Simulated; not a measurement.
# Dielectric function of CuI

Marshite (CuI), space group F4̄3m (No. 216), with a = 6.063 Å. The program computed the response with PBE, for independent particles, on a mesh of 10 × 10 × 10 k-points, with Gaussian lines of 0.25 eV full width.

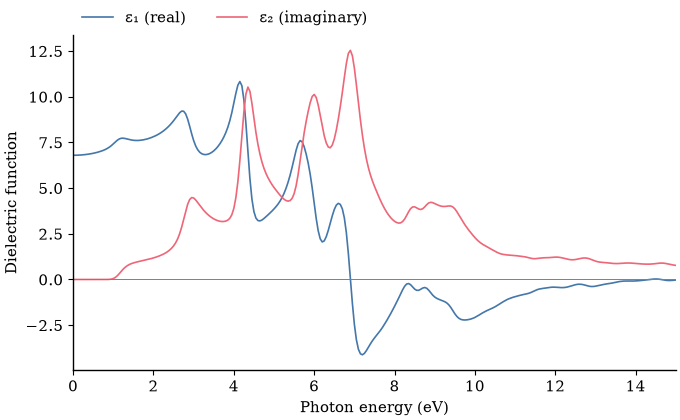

The curve of ε₁ starts from ε∞ = 6.80, which gives a refractive index of 2.61 for light well below the gap. ε₂ is largest at 6.9 eV, where it reaches 12.5, with further clear peaks at 3.0, 4.4 and 6.0 eV. ε₁ first turns negative at 6.9 eV. The smallest vertical gap on the mesh is 1.12 eV.

Weak waves in the curves can still stem from the k-mesh. Excitons are missing, so measured absorption is stronger near its onset. Local fields are left out too. Two errors of the gap work against each other: PBE as a rule makes it too small, and leaving out spin–orbit coupling, which is sizeable for I, as a rule makes it too large.

Run time: 16 s on 4 threads of Arm Neoverse V1, shared host (SCF and optical response, PBE, CuI, 2 atoms, k-mesh 6×6×6, cutoff 420 eV, dense mesh 10×10×10).
